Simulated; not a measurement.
## C₂H₄OSi: geometry relaxation

C₂H₄OSi, computed with RKS PBE0-D4/def2-TZVP.

Figures and captions count atoms from 1; the log counts them from 0 in places.

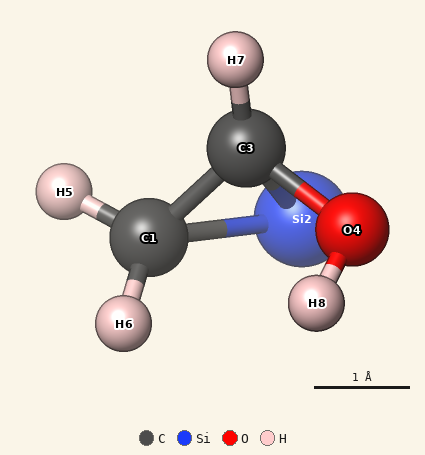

*The starting structure (ball-and-stick view, seen at a tilt; atoms are numbered from 1 in the order of the input).*

Bond lengths as drawn: C–C 1.49 Å, C–H 1.10 to 1.11 Å, C–O 1.47 Å, C–Si 1.90 to 1.97 Å and H–O 0.99 Å.

The input
```yaml
crystal:
  periodic: [false, false, false]
  atoms:
    - {symbol: C, position_ang: [-0.068365, 0.833865, -0.362351]}
    - {symbol: Si, position_ang: [-1.631535, -0.050917, 0.435714]}
    - {symbol: C, position_ang: [-0.024481, -0.653999, -0.368576]}
    - {symbol: O, position_ang: [0.166652, -1.030144, 1.040479]}
    - {symbol: H, position_ang: [-0.285055, 1.296954, -1.345620]}
    - {symbol: H, position_ang: [0.706755, 1.402619, 0.200839]}
    - {symbol: H, position_ang: [0.414921, -1.354847, -1.097280]}
    - {symbol: H, position_ang: [0.845097, -0.427767, 1.424001]}
basis:
  gaussian: {orbitals: def2-TZVP}
hamiltonian: {xc: pbe0, dispersion: d4}
relax: {f_tol: 0.005, max_steps: 200}
```

Run on 2 threads of Arm Neoverse V2, 23 GiB of memory available, shared host.

Command:
```bash
dft run in.yaml --threads 2 --pin off --events-out ev --progress --plain --max-ram 4352MiB
```

Output
```
Functional definition: PBE0
  name "PBE0"
  cite "Adamo & Barone, J. Chem. Phys. 110, 6158 (1999) doi:10.1063/1.478522"
  cite "Perdew, Burke & Ernzerhof, Phys. Rev. Lett. 77, 3865 (1996) doi:10.1103/PhysRevLett.77.3865"
  parent pbe
  parameter a = 0.25
  parameter kappa = 0.804
  parameter beta = 0.06672455060314922
  exchange = (1 - a)*pbe_x(kappa = kappa, mu = beta*pi^2/3) + a*exact_x
  correlation = pbe_c(beta = beta)
955 factors; their error is unknown
mean field evaluation 1: about -12045.0371 eV, gradient 6.5e1 eV
mean field evaluation 2: about -12021.4001 eV, gradient 1.1e2 eV
mean field evaluation 4: about -12054.8312 eV, gradient 8.4e0 eV
mean field evaluation 8: about -12054.9896 eV, gradient 2.1e-1 eV
mean field evaluation 16: about -12055.0163 eV, gradient 5.3e-4 eV
mean field -12055.01631595 eV, -443.0136784274 hartree, gradient 4.8e-5 eV, S^2 0.000000; 0 other end points of the search recorded, 0 dependent functions left out
the calculation of the forces begins
reference -12055.01634269 eV, -443.0136794102 hartree; 19, 19 occupied and 135, 135 virtual orbitals, 955 factors
relax step   1: F+E_penalty+E_count = -12055.14897029 eV  Δ(F+E_penalty+E_count) = +0.000e0 eV  max|allowed force component| = 8.953e-1 eV/Å  Δτ_max = 0.0000 Å  (29 SCF iters, accepted)
these checks for a lower state are left out or cut short: starts, cluster_reference, orbital_swaps, neighbouring_geometries, increment
955 factors; their error is unknown
mean field -12055.05687024 eV, -443.0151687703 hartree, gradient 1.7e-5 eV, S^2 0.000000; 0 other end points of the search recorded, 0 dependent functions left out
the calculation of the forces begins
reference -12055.05689684 eV, -443.0151697477 hartree; 19, 19 occupied and 135, 135 virtual orbitals, 955 factors
relax step   2: F+E_penalty+E_count = -12055.18960281 eV  Δ(F+E_penalty+E_count) = -4.063e-2 eV  max|allowed force component| = 5.307e-1 eV/Å  Δτ_max = 0.0197 Å  (33 SCF iters, accepted)
these checks for a lower state are left out or cut short: starts, cluster_reference, orbital_swaps, neighbouring_geometries, increment
955 factors; their error is unknown
mean field evaluation 32: about -12055.0659 eV, gradient 1.6e-5 eV
mean field -12055.06592512 eV, -443.0155015312 hartree, gradient 1.6e-5 eV, S^2 0.000000; 0 other end points of the search recorded, 0 dependent functions left out
the calculation of the forces begins
reference -12055.06595164 eV, -443.0155025057 hartree; 19, 19 occupied and 135, 135 virtual orbitals, 955 factors
relax step   3: F+E_penalty+E_count = -12055.19862340 eV  Δ(F+E_penalty+E_count) = -9.021e-3 eV  max|allowed force component| = 9.515e-2 eV/Å  Δτ_max = 0.0217 Å  (33 SCF iters, accepted)
these checks for a lower state are left out or cut short: starts, cluster_reference, orbital_swaps, neighbouring_geometries, increment
955 factors; their error is unknown
mean field -12055.06662130 eV, -443.0155271152 hartree, gradient 1.6e-5 eV, S^2 0.000000; 0 other end points of the search recorded, 0 dependent functions left out
the calculation of the forces begins
reference -12055.06664783 eV, -443.0155280903 hartree; 19, 19 occupied and 135, 135 virtual orbitals, 955 factors
relax step   4: F+E_penalty+E_count = -12055.19932065 eV  Δ(F+E_penalty+E_count) = -6.972e-4 eV  max|allowed force component| = 4.777e-2 eV/Å  Δτ_max = 0.0054 Å  (33 SCF iters, accepted)
these checks for a lower state are left out or cut short: starts, cluster_reference, orbital_swaps, neighbouring_geometries, increment
955 factors; their error is unknown
mean field -12055.06709344 eV, -443.0155444661 hartree, gradient 1.6e-5 eV, S^2 0.000000; 0 other end points of the search recorded, 0 dependent functions left out
the calculation of the forces begins
reference -12055.06712000 eV, -443.0155454420 hartree; 19, 19 occupied and 135, 135 virtual orbitals, 955 factors
relax step   5: F+E_penalty+E_count = -12055.19974599 eV  Δ(F+E_penalty+E_count) = -4.253e-4 eV  max|allowed force component| = 5.046e-2 eV/Å  Δτ_max = 0.0059 Å  (33 SCF iters, accepted)
these checks for a lower state are left out or cut short: starts, cluster_reference, orbital_swaps, neighbouring_geometries, increment
955 factors; their error is unknown
mean field -12055.06723010 eV, -443.0155494880 hartree, gradient 1.6e-5 eV, S^2 0.000000; 0 other end points of the search recorded, 0 dependent functions left out
the calculation of the forces begins
reference -12055.06725666 eV, -443.0155504641 hartree; 19, 19 occupied and 135, 135 virtual orbitals, 955 factors
relax step   6: F+E_penalty+E_count = -12055.19985860 eV  Δ(F+E_penalty+E_count) = -1.126e-4 eV  max|allowed force component| = 3.723e-2 eV/Å  Δτ_max = 0.0033 Å  (33 SCF iters, accepted)
these checks for a lower state are left out or cut short: starts, cluster_reference, orbital_swaps, neighbouring_geometries, increment
955 factors; their error is unknown
mean field -12055.06724041 eV, -443.0155498671 hartree, gradient 1.6e-5 eV, S^2 0.000000; 0 other end points of the search recorded, 0 dependent functions left out
the calculation of the forces begins
reference -12055.06726697 eV, -443.0155508430 hartree; 19, 19 occupied and 135, 135 virtual orbitals, 955 factors
relax step   7: F+E_penalty+E_count = -12055.19986490 eV  Δ(F+E_penalty+E_count) = -6.301e-6 eV  max|allowed force component| = 3.217e-2 eV/Å  Δτ_max = 0.0029 Å  (35 SCF iters, accepted)
these checks for a lower state are left out or cut short: starts, cluster_reference, orbital_swaps, neighbouring_geometries, increment
955 factors; their error is unknown
mean field evaluation 64: about -12055.0670 eV, gradient 4.5e-1 eV
mean field -12055.06729797 eV, -443.0155519822 hartree, gradient 1.6e-5 eV, S^2 0.000000; 0 other end points of the search recorded, 0 dependent functions left out
the calculation of the forces begins
reference -12055.06732453 eV, -443.0155529582 hartree; 19, 19 occupied and 135, 135 virtual orbitals, 955 factors
relax step   8: F+E_penalty+E_count = -12055.19991412 eV  Δ(F+E_penalty+E_count) = -4.922e-5 eV  max|allowed force component| = 6.272e-3 eV/Å  Δτ_max = 0.0027 Å  (34 SCF iters, accepted)
these checks for a lower state are left out or cut short: starts, cluster_reference, orbital_swaps, neighbouring_geometries, increment
955 factors; their error is unknown
mean field -12055.06730076 eV, -443.0155520848 hartree, gradient 1.6e-5 eV, S^2 0.000000; 0 other end points of the search recorded, 0 dependent functions left out
the calculation of the forces begins
reference -12055.06732731 eV, -443.0155530607 hartree; 19, 19 occupied and 135, 135 virtual orbitals, 955 factors
relax step   9: F+E_penalty+E_count = -12055.19991708 eV  Δ(F+E_penalty+E_count) = -2.961e-6 eV  max|allowed force component| = 2.593e-3 eV/Å  Δτ_max = 0.0004 Å  (34 SCF iters, accepted)
955 factors; their error is unknown
mean field evaluation 96: about -12055.0673 eV, gradient 8.0e-4 eV
```

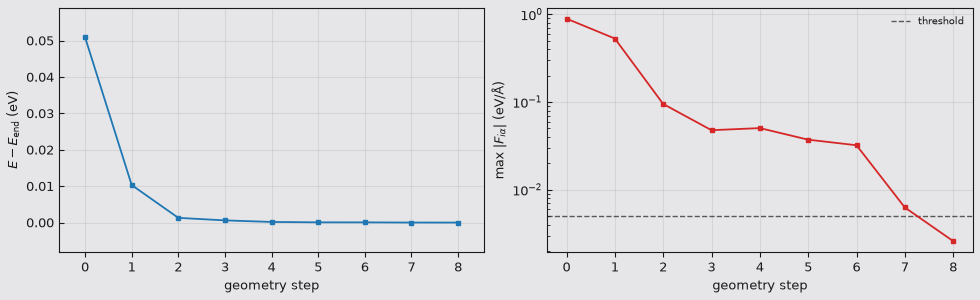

*Progress of the relaxation, step by step (the first geometry is step 0 here and step 1 in the log).*

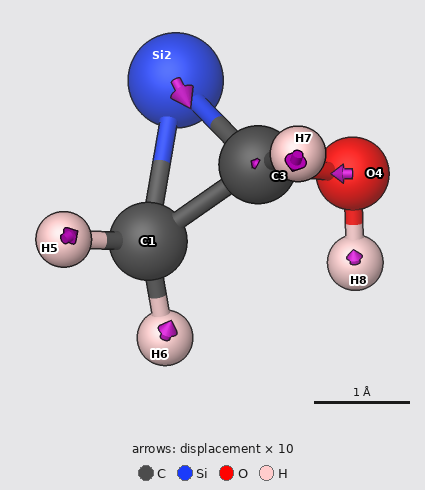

*The starting structure with the displacements as pink arrows, magnified 10 times (ball-and-stick view, seen at a tilt). The two geometries are laid on each other by the best rigid fit.*

Si2 moves most after the best rigid fit: 0.038 Å. By element the largest moves are Si 0.038 Å, H 0.029 Å, O 0.024 Å, C 0.009 Å. Among the contacts that change: Si2–C3 1.896 → 1.856 Å, C1–Si2 1.966 → 1.931 Å, C3–H7 1.102 → 1.082 Å, C1–H5 1.108 → 1.090 Å. The energy falls by 0.051 eV in 8 geometry steps. The largest force component goes from 0.9 to 0.0026 eV/Å. (Atoms are counted from 1 in the order of the input.)

```
mean field -12055.06730076 eV, -443.0155520848 hartree, gradient 1.6e-5 eV, S^2 0.000000; 1 other end points of the search recorded, 0 dependent functions left out
the calculation of the forces begins
reference -12055.06732731 eV, -443.0155530607 hartree; 19, 19 occupied and 135, 135 virtual orbitals, 955 factors
Total energy: -12055.19994364 eV, -443.0204266207 hartree
Atom 0 at    -0.070477     0.831945    -0.361005 Å, force     0.000675    -0.001076     0.002151 eV/Å
Atom 1 at    -1.593493    -0.050840     0.432390 Å, force     0.000499     0.000153    -0.000388 eV/Å
Atom 2 at    -0.032028    -0.650311    -0.371939 Å, force    -0.000956     0.002593    -0.002280 eV/Å
Atom 3 at     0.154419    -1.010692     1.032800 Å, force    -0.000082    -0.002369     0.001591 eV/Å
Atom 4 at    -0.289208     1.283306    -1.329165 Å, force    -0.000382    -0.000239    -0.000619 eV/Å
Atom 5 at     0.698801     1.382180     0.189426 Å, force     0.000019     0.000382    -0.000451 eV/Å
Atom 6 at     0.420922    -1.332813    -1.079330 Å, force     0.000301    -0.000542     0.000777 eV/Å
Atom 7 at     0.835053    -0.437011     1.414029 Å, force    -0.000074     0.001098    -0.000781 eV/Å
Dipole moment:     0.372789     0.133361    -0.018386 e Å
```

Trajectory as extended XYZ (Å, eV, eV/Å), 9 frames, from step=1 to step=9
```
8
Properties=species:S:1:pos:R:3:forces:R:3 step=1 energy=-12055.14897
C    -0.0684    0.8339   -0.3624    0.0300   0.1340   0.0057
Si   -1.6315   -0.0509    0.4357    0.8953  -0.0550  -0.3633
C    -0.0245   -0.6540   -0.3686   -0.2795  -0.1005   0.0459
O     0.1667   -1.0301    1.0405    0.4122   0.7023  -0.0706
H    -0.2851    1.2970   -1.3456    0.1048  -0.2845   0.4988
H     0.7068    1.4026    0.2008   -0.4212  -0.3335  -0.2877
H     0.4149   -1.3548   -1.0973   -0.2193   0.4395   0.4558
H     0.8451   -0.4278    1.4240   -0.5223  -0.5023  -0.2847
8
Properties=species:S:1:pos:R:3:forces:R:3 step=2 energy=-12055.18960
C    -0.0697    0.8306   -0.3592   -0.0674   0.0361  -0.0001
Si   -1.6206   -0.0490    0.4282    0.5307  -0.0368  -0.1836
C    -0.0307   -0.6514   -0.3686   -0.1842  -0.0310   0.1637
O     0.1691   -1.0187    1.0352    0.0544   0.2319  -0.0788
H    -0.2781    1.2843   -1.3340    0.0169  -0.0700   0.1433
H     0.6968    1.3870    0.2008   -0.1341  -0.1074  -0.0882
H     0.4125   -1.3402   -1.0843   -0.0580   0.1365   0.1133
H     0.8447   -0.4268    1.4091   -0.1583  -0.1594  -0.0696
8
Properties=species:S:1:pos:R:3:forces:R:3 step=3 energy=-12055.19862
C    -0.0706    0.8313   -0.3614    0.0073   0.0260   0.0668
Si   -1.5999   -0.0449    0.4231    0.0151  -0.0295   0.0212
C    -0.0302   -0.6489   -0.3651   -0.0318  -0.0951  -0.0264
O     0.1655   -1.0183    1.0343   -0.0772   0.0760  -0.0611
H    -0.2850    1.2805   -1.3309   -0.0044  -0.0057  -0.0212
H     0.6914    1.3850    0.1933    0.0254   0.0226   0.0067
H     0.4125   -1.3313   -1.0780    0.0218  -0.0075  -0.0228
H     0.8403   -0.4375    1.4119    0.0436   0.0132   0.0368
8
Properties=species:S:1:pos:R:3:forces:R:3 step=4 energy=-12055.19932
C    -0.0704    0.8305   -0.3592   -0.0116   0.0275  -0.0048
Si   -1.5999   -0.0471    0.4235    0.0168  -0.0130   0.0308
C    -0.0323   -0.6506   -0.3669    0.0070  -0.0374  -0.0183
O     0.1630   -1.0136    1.0333   -0.0478   0.0120  -0.0059
H    -0.2846    1.2797   -1.3290   -0.0012   0.0072  -0.0119
H     0.6938    1.3833    0.1949    0.0106   0.0037   0.0020
H     0.4136   -1.3322   -1.0794    0.0141   0.0000  -0.0060
H     0.8407   -0.4342    1.4101    0.0121  -0.0001   0.0140
8
Properties=species:S:1:pos:R:3:forces:R:3 step=5 energy=-12055.19975
C    -0.0704    0.8315   -0.3594   -0.0016   0.0095  -0.0138
Si   -1.5966   -0.0492    0.4280    0.0090  -0.0025   0.0130
C    -0.0314   -0.6507   -0.3685   -0.0082   0.0027  -0.0505
O     0.1574   -1.0120    1.0329    0.0083   0.0047   0.0300
H    -0.2876    1.2805   -1.3293    0.0033   0.0002   0.0059
H     0.6972    1.3842    0.1913   -0.0051  -0.0061  -0.0012
H     0.4174   -1.3319   -1.0802    0.0043   0.0038   0.0142
H     0.8379   -0.4366    1.4125   -0.0099  -0.0123   0.0025
8
Properties=species:S:1:pos:R:3:forces:R:3 step=6 energy=-12055.19986
C    -0.0705    0.8320   -0.3602    0.0005  -0.0025  -0.0077
Si   -1.5947   -0.0499    0.4306    0.0039  -0.0005   0.0034
C    -0.0314   -0.6505   -0.3699   -0.0104   0.0175  -0.0372
O     0.1552   -1.0113    1.0327    0.0108  -0.0054   0.0287
H    -0.2889    1.2814   -1.3296    0.0020   0.0001   0.0046
H     0.6982    1.3839    0.1896   -0.0035  -0.0040   0.0003
H     0.4196   -1.3318   -1.0799    0.0025  -0.0013   0.0089
H     0.8364   -0.4381    1.4140   -0.0056  -0.0040  -0.0009
8
Properties=species:S:1:pos:R:3:forces:R:3 step=7 energy=-12055.19987
C    -0.0715    0.8323   -0.3607    0.0086  -0.0027  -0.0072
Si   -1.5944   -0.0509    0.4323   -0.0021   0.0018  -0.0022
C    -0.0324   -0.6499   -0.3712   -0.0046  -0.0075  -0.0206
O     0.1550   -1.0105    1.0321    0.0173   0.0105   0.0322
H    -0.2866    1.2825   -1.3303   -0.0052   0.0020   0.0086
H     0.6971    1.3819    0.1913    0.0006   0.0038  -0.0022
H     0.4200   -1.3328   -1.0785    0.0003   0.0037  -0.0069
H     0.8368   -0.4367    1.4121   -0.0149  -0.0116  -0.0017
8
Properties=species:S:1:pos:R:3:forces:R:3 step=8 energy=-12055.19991
C    -0.0706    0.8320   -0.3611    0.0022  -0.0026   0.0029
Si   -1.5935   -0.0508    0.4324    0.0001   0.0004  -0.0008
C    -0.0320   -0.6503   -0.3719   -0.0016   0.0056  -0.0053
O     0.1544   -1.0105    1.0327    0.0022  -0.0032   0.0063
H    -0.2890    1.2834   -1.3294   -0.0006  -0.0008   0.0004
H     0.6985    1.3821    0.1897   -0.0004   0.0007  -0.0015
H     0.4208   -1.3328   -1.0793    0.0005  -0.0006   0.0010
H     0.8354   -0.4372    1.4141   -0.0024   0.0003  -0.0030
8
Properties=species:S:1:pos:R:3:forces:R:3 step=9 energy=-12055.19992
C    -0.0705    0.8319   -0.3610    0.0007  -0.0011   0.0022
Si   -1.5935   -0.0508    0.4324    0.0005   0.0002  -0.0004
C    -0.0320   -0.6503   -0.3719   -0.0010   0.0026  -0.0023
O     0.1544   -1.0107    1.0328   -0.0001  -0.0024   0.0016
H    -0.2892    1.2833   -1.3292   -0.0004  -0.0002  -0.0006
H     0.6988    1.3822    0.1894    0.0000   0.0004  -0.0005
H     0.4209   -1.3328   -1.0793    0.0003  -0.0005   0.0008
H     0.8351   -0.4370    1.4140   -0.0001   0.0011  -0.0008
```

Summary

- outcome: converged
- total energy: −12055.1999 eV
- mean-field energy: −12055.0673 eV
- dispersion energy: −0.1326 eV
- SCF solution under orbital rotations: stable
- largest force (length of the vector) at the end: 0.004 eV/Å
- dipole moment: 1.90 D
- wall time: 24 s (CPU time 46 s)
- peak memory: 0.3 GiB
